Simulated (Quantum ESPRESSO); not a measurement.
# The band structure of AgI

AgI in the cubic space group F4̄3m, with a = 6.473 Å. These bands were calculated in Quantum ESPRESSO with the LDA functional (a plane-wave cutoff of 544 eV and 8 × 8 × 8 k-points). Zero is the top of the valence band.

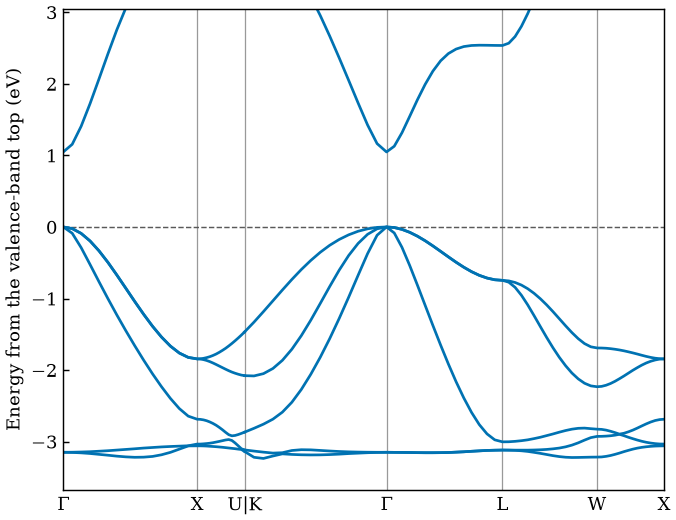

Both band edges lie at Γ on this path. The gap is 1.05 eV and direct on this path, to within 0.01 eV. The uppermost set of filled bands, five in number, spans 3.2 eV on these lines. LDA as a rule gives too small a gap, so the measured one is probably larger. No spin–orbit coupling is included, which for I changes the bands noticeably.

Measured cost of this study's runs, whether or not they are used above (Quantum ESPRESSO's pw.x, LDA, AgI, 2 atoms, cutoff 544.2 eV), all on 4 MPI ranks of Intel Xeon Platinum 8488C (Sapphire Rapids), shared host:

| run | k-mesh | wall time |
| --- | --- | --- |
| SCF | 8×8×8 | 5.5 s |
| bands at fixed density | – | 11 s |

Each time is that of one step. Some steps read the files of earlier runs, which need not all be listed here.

[This study's Quantum ESPRESSO runs used version 7.5.]
